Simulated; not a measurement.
# TaN: single-point calculation

System: TaN (P6₃mc, 4 atoms in the cell).
Method: DFT PBE, scalar-relativistic, plane waves, PAW, PAW set soft_1, no spin polarisation.

The structure derives from an entry of the Crystallography Open Database. Figures and captions count atoms from 1; the log counts them from 0 in places.

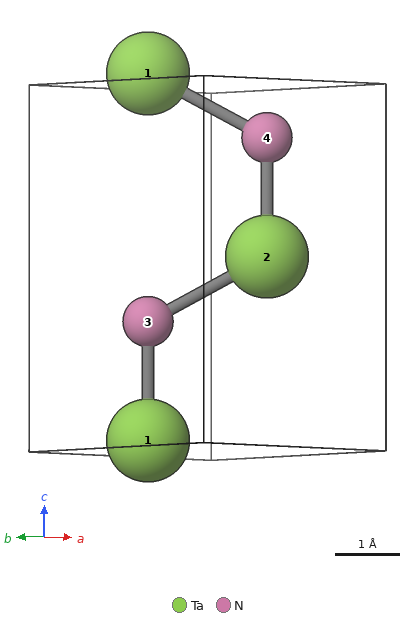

The structure as given in the input (ball-and-stick view of the cell of the calculation, seen at an oblique angle; atoms are numbered from 1 in the order of the input). An atom can appear more than once, as a periodic image.

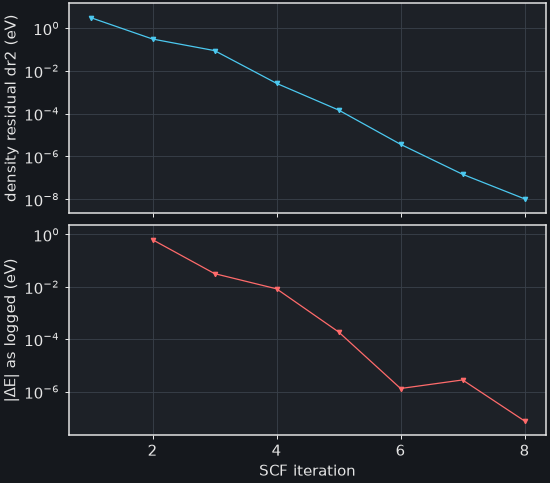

Convergence of the self-consistent field: density residual dr2 and size of the energy change against the SCF iteration. The residual falls at every step.

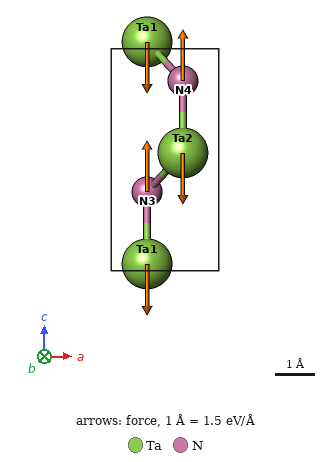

Forces on the atoms as orange arrows (ball-and-stick view of the cell of the calculation, along the b axis; atoms are numbered from 1 in the order of the input). The largest act on N3, N4 (2.02 eV/Å); Ta1, Ta2 (2.02 eV/Å). The geometry is not a stationary point of this energy.

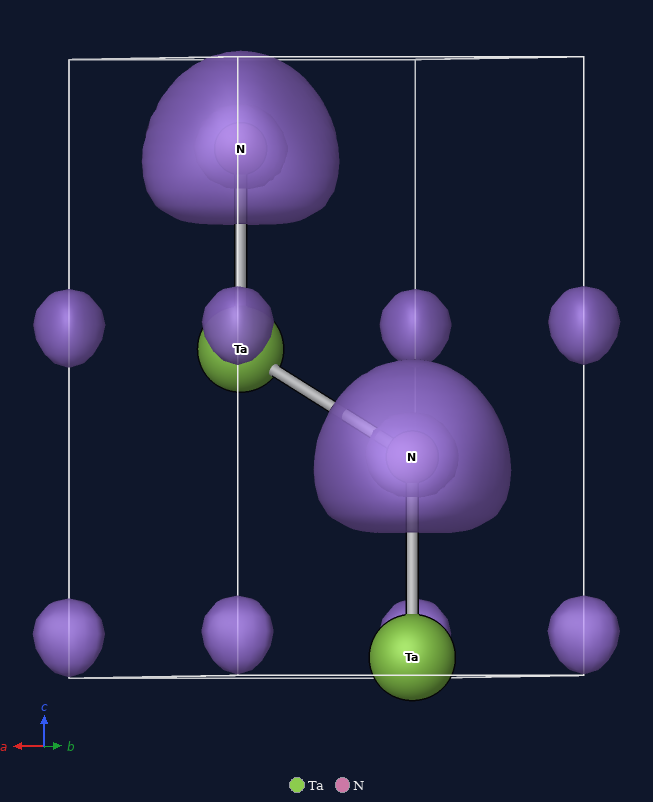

Isosurface of the ELF at 0.65 (purple), seen at an oblique angle. Only the valence region is drawn (cores and ρ < 0.01 e/Å³ removed). Sticks mark near contacts. The outline is the cell set on symmetry axes. Values along the shortest contacts: Ta–N (1.87 Å): the ELF peaks at about 0.85 in the valence shell of N, 0.6 Å from its nucleus, and drops to about 0.40 between the two atoms. Ta–N (2.13 Å): the ELF peaks at about 0.80 in the valence shell of N, 0.6 Å from its nucleus, and drops to about 0.25 between the two atoms (a polar contact without a shared pair, in a metal). In a PAW calculation such maps are meaningful between the atoms, not at the nuclei.

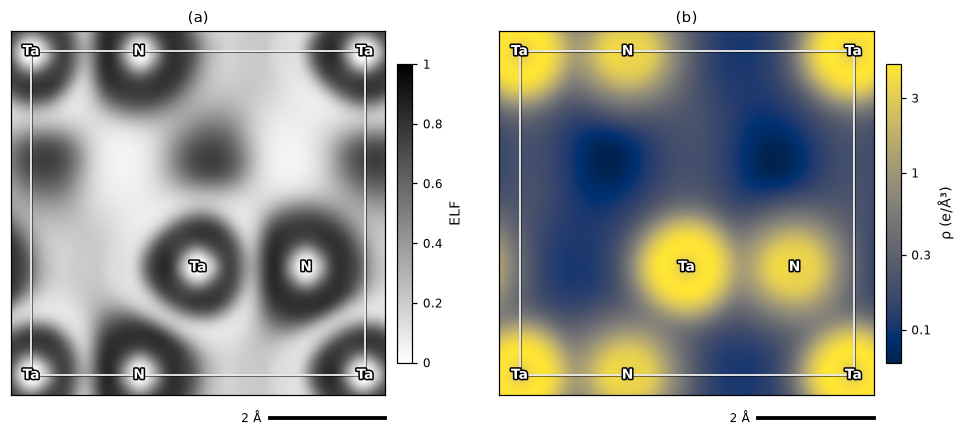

(a) ELF; (b) valence pseudo-density on the (110) plane of the conventional cell. The section cuts through Ta and N sites. Ta–N (1.87 Å): the density is about 1.3 e/Å³ at the midpoint; the ELF peaks at about 0.85 in the valence shell of N, 0.6 Å from its nucleus, and drops to about 0.40 between the two atoms. Ta–N (2.13 Å): the density is about 0.68 e/Å³ at the midpoint; the ELF peaks at about 0.80 in the valence shell of N, 0.6 Å from its nucleus, and drops to about 0.25 between the two atoms; a polar contact without a shared pair, in a metal. Away from the nuclei the density in this plane falls to 0.06 e/Å³ at its lowest. The strong features right at Ta lie inside the PAW spheres (semicore, d or f shells) and say nothing about bonding.

The input and output of the run follow.

### Input file
```yaml
crystal:
  lattice:
    - [3.237545784, 0.0, 0.0]
    - [-1.618772892, 2.8037968949, 0.0]
    - [0.0, 0.0, 5.7841992978]
  atoms:
    - { symbol: Ta, position: [0.3333333333, 0.6666666667, 0.0304880884] }
    - { symbol: Ta, position: [0.6666666667, 0.3333333333, 0.5304880884] }
    - { symbol: "N", position: [0.3333333333, 0.6666666667, 0.3545119116] }
    - { symbol: "N", position: [0.6666666667, 0.3333333333, 0.8545119116] }
basis:
  ecutwfc: 520.0
kpoints:
  mp_grid: { grid: [18, 18, 8] }
hamiltonian:
  xc: pbe
  pseudopotentials: { kind: paw, paw: { folder: soft_1 } }
scf:
  occupations: { method: gaussian, width: 0.15 }
output:
  forces: true
  stress: true
  eigenvalues: true
  write_density: true
  write_potential: true
  elf: true
  volumetric_format: npy
```

Launched with:
```bash
dft run input.yaml --threads 2 --pin off --max-ram 4096MiB --backend cpu --events-out ev --progress --plain --runs-dir out
```

### Output
```
Engine: dft, aarch64-unknown-linux-gnu
Pseudopotentials: kind: paw
Pseudopotential: Ta, paw, valence charge 13, recommended cutoff 420 eV (normal), [file]
Pseudopotential: N, paw, valence charge 5, recommended cutoff 420 eV (normal), [file]
Functional definition: PBE
  parameter kappa = 0.804
  parameter beta = 0.06672455060314922
  exchange = pbe_x(kappa = kappa, mu = beta*pi^2/3)
  correlation = pbe_c(beta = beta)
Crystal: 4 atoms, lattice volume = 52.506 Å³
Basis set: ecut = 520 eV, 1389 PW (Γ), exchange–correlation on 50×50×90 points (8 copies of the dense FFT grid, shifted against one another)
Bands: 22, of which v1, the nominal top of the filled ones, is band 18 counted from 1 (17 counted from 0)
Symmetry: 12 space group operations
Space group: P63mc (ITA 186), of the structure as read, at distance tolerance 3.7e-5 Å
k-points: 185 of 2592 (time reversal used)
Non-local potential: Ta, projectors of the file, l = 0: 3, l = 1: 2, l = 2: 2, l = 3: 1
Non-local potential: N, projectors of the file, l = 0: 2, l = 1: 2, l = 2: 1
PAW form: soft (Blöchl's): semilocal exchange-correlation on the pseudo side does not see the compensation charge
PAW one-centre angular grid: Ta, 590 points (default); XC on 64 Gauss nodes
PAW one-centre angular grid: N, 110 points (default); XC on 64 Gauss nodes
Initial density: superposition of atomic densities (chi_scale 0.1, normalization cell, long waves kept (reshape's long-wave potential 0.00 eV rms))
Initial wavefunctions: pseudopotential atomic-orbital guess
Functional: x = pbe(κ = 0.804, μ = 0.2195149727645171), c = pbe(β = 0.06672455060314922)
SCF iter   1: F=—  HF=-20637.898080 eV  |F-HF|=—  |Δ(HF+E_count)|=         —  Δρ=7.53e-2  dr2=3.07e0  ethr=3.10e-3  ⟨swp⟩=4.5  Hψ=15202  notcnv=0
preconditioner: auto → Kerker (q_TF=auto, 2.562 Å⁻¹)  [metal: Δε(μ)=0.005 eV  Ē_g=9.179 eV  σ=0.150 eV  W_gap=0.02  n_scr=22 (ndim 8)  ℏωp=22.9 eV  f_vac=0.000  D(μ)=0.76/eV (n_scr^D=2)]
SCF iter   2: F=—  HF=-20637.271844 eV  |F-HF|=—  |Δ(HF+E_count)|=   6.26e-1  Δρ=3.38e-2  dr2=3.05e-1  ethr=3.10e-3  ⟨swp⟩=2.0  Hψ=8119  notcnv=0
SCF iter   3: F=—  HF=-20637.240011 eV  |F-HF|=—  |Δ(HF+E_count)|=   3.18e-2  Δρ=1.65e-2  dr2=8.79e-2  ethr=8.46e-4  ⟨swp⟩=1.0  Hψ=4174  notcnv=0
SCF iter   4: F=—  HF=-20637.231656 eV  |F-HF|=—  |Δ(HF+E_count)|=   8.36e-3  Δρ=2.26e-3  dr2=2.59e-3  ethr=2.44e-4  ⟨swp⟩=2.4  Hψ=5985  notcnv=0
SCF iter   5: F=—  HF=-20637.231845 eV  |F-HF|=—  |Δ(HF+E_count)|=   1.89e-4  Δρ=4.71e-4  dr2=1.47e-4  ethr=7.19e-6  ⟨swp⟩=2.0  Hψ=5282  notcnv=0
SCF iter   6: F=—  HF=-20637.231844 eV  |F-HF|=—  |Δ(HF+E_count)|=   1.31e-6  Δρ=1.01e-4  dr2=3.67e-6  ethr=4.07e-7  ⟨swp⟩=2.0  Hψ=5691  notcnv=0
SCF iter   7: F=—  HF=-20637.231846 eV  |F-HF|=—  |Δ(HF+E_count)|=   2.78e-6  Δρ=1.83e-5  dr2=1.46e-7  ethr=1.02e-8  ⟨swp⟩=2.2  Hψ=6167  notcnv=0
SCF iter   8: F=-20637.231846 eV  HF=-20637.231846 eV  |F-HF|=7.35e-10  |Δ(HF+E_count)|=   7.53e-8  Δρ=4.03e-6  dr2=1.04e-8  ethr=2.78e-10  ⟨swp⟩=8.8  Hψ=26665  notcnv=0
SCF 1 converged in 8 iterations: F = -20637.231846 eV  dr2 = 1.04e-8
  greatest PAW one-centre occupation: 0.999 electrons in one spin orbital (limit 2), on the Ta atom at site 1 (counted from 0), in its partial waves of l = 0
SCF converged after 8 iterations
Free energy (F): -20637.231846 eV
Harris-Foulkes:  -20637.231846 eV  (|F-HF|=7.35e-10)
Internal energy: -20637.222527 eV  (E = F + TS)
E sigma→0 (E₀):  -20637.227186 eV
Entropy (-TS):   -0.009320 eV (-2.330 meV/atom)
Fermi energy:    16.255838 eV
--- Per-component energies (eV) ---
  E_band       = -250.988591
  E_kinetic    = 1043.639422
  E_local      = -1654.006287  (includes V_loc(G=0)·N_el)
  E_nonlocal   = 49.564749
  E_hartree    = 586.939900
  E_xc         = -760.553108
  E_vxc        = -616.837636  (∫ρ·V_xc dr)
  E_paw        = -16866.038817  (= ΣΔE_a)
  E_vpaw       = -247.228157  (= ΣTr[D̂ρ^β])
  E_aug_tail   = -0.000009  (compensation charges beyond the density's cutoff)
  E_ewald      = -3036.768378
  E_smearing   = -0.009320  (= −TS)
  E_closure    = 0.000000  (closes the sum)
  Σ components = -20637.231846   (vs F -20637.231846, Δ=0.00e0)
--- Forces (eV/Å), atoms counted from 1 ---
  atom   1  Ta    -0.00000000    -0.00000000    -2.02257101
  atom   2  Ta    -0.00000000     0.00000000    -2.02257101
  atom   3  N      0.00000000     0.00000000     2.02259971
  atom   4  N     -0.00000000    -0.00000000     2.02259971
  max |Σ_I F_I| component: 5.74e-5 eV/Å
--- Stress (GPa, compression-positive) ---
       -5.184848       0.000000       0.000000
        0.000000      -5.184848      -0.000000
       -0.000000      -0.000000      30.840716
  P = ⅓ Tr σ = 6.8237 GPa (68.237 kbar)
--- Band table (eV; the first three rows and the last of 185) ---
  k-point 0: bands = ["-52.4035", "-52.3875", "-19.4283", "-18.9911", "-18.7629", "-18.7629", "-18.7164", "-18.7164", "-0.8423", "0.8448", "9.3177", "9.3781", "10.4369", "10.4369", "11.5125", "11.5125", "15.2832", "15.5088", "16.1191", "16.1191", "18.2534", "18.2534"]
  k-point 1: bands = ["-52.4029", "-52.3881", "-19.4124", "-19.0085", "-18.7612", "-18.7612", "-18.7182", "-18.7182", "-0.7771", "0.7842", "9.2605", "9.2905", "10.4677", "10.4677", "11.4568", "11.4568", "15.5164", "15.6379", "16.1937", "16.1937", "18.2129", "18.2129"]
  k-point 2: bands = ["-52.4012", "-52.3899", "-19.3668", "-19.0578", "-18.7562", "-18.7562", "-18.7233", "-18.7233", "-0.5911", "0.6086", "9.1038", "9.1230", "10.5585", "10.5585", "11.3073", "11.3073", "15.9762", "16.0698", "16.4108", "16.4108", "18.0035", "18.0035"]
  k-point 184: bands = ["-52.3717", "-52.3717", "-19.2166", "-19.2166", "-19.0003", "-19.0003", "-18.9778", "-18.9778", "0.7316", "0.7316", "9.5772", "9.5772", "9.7319", "9.7319", "11.6614", "11.6614", "15.4122", "15.4122", "17.2164", "17.2164", "19.5013", "19.5013"]
```

### Key numbers

```csv
quantity,value
outcome,converged
space group (tolerance 0.01 Å),P6₃mc (186)
electrons treated,36
free energy,−20637.2318 eV
Fermi energy,16.256 eV
gap on the k-point mesh,none (metallic)
pressure,6.82 GPa
largest force (length of the vector),2.023 eV/Å
hardware,"2 threads of Arm Neoverse N1, 98 GiB of memory available, shared host"
wall time,33 s (CPU time 65 s)
peak memory,0.54 GiB
```

Spin–orbit coupling is left out, which matters for Ta.
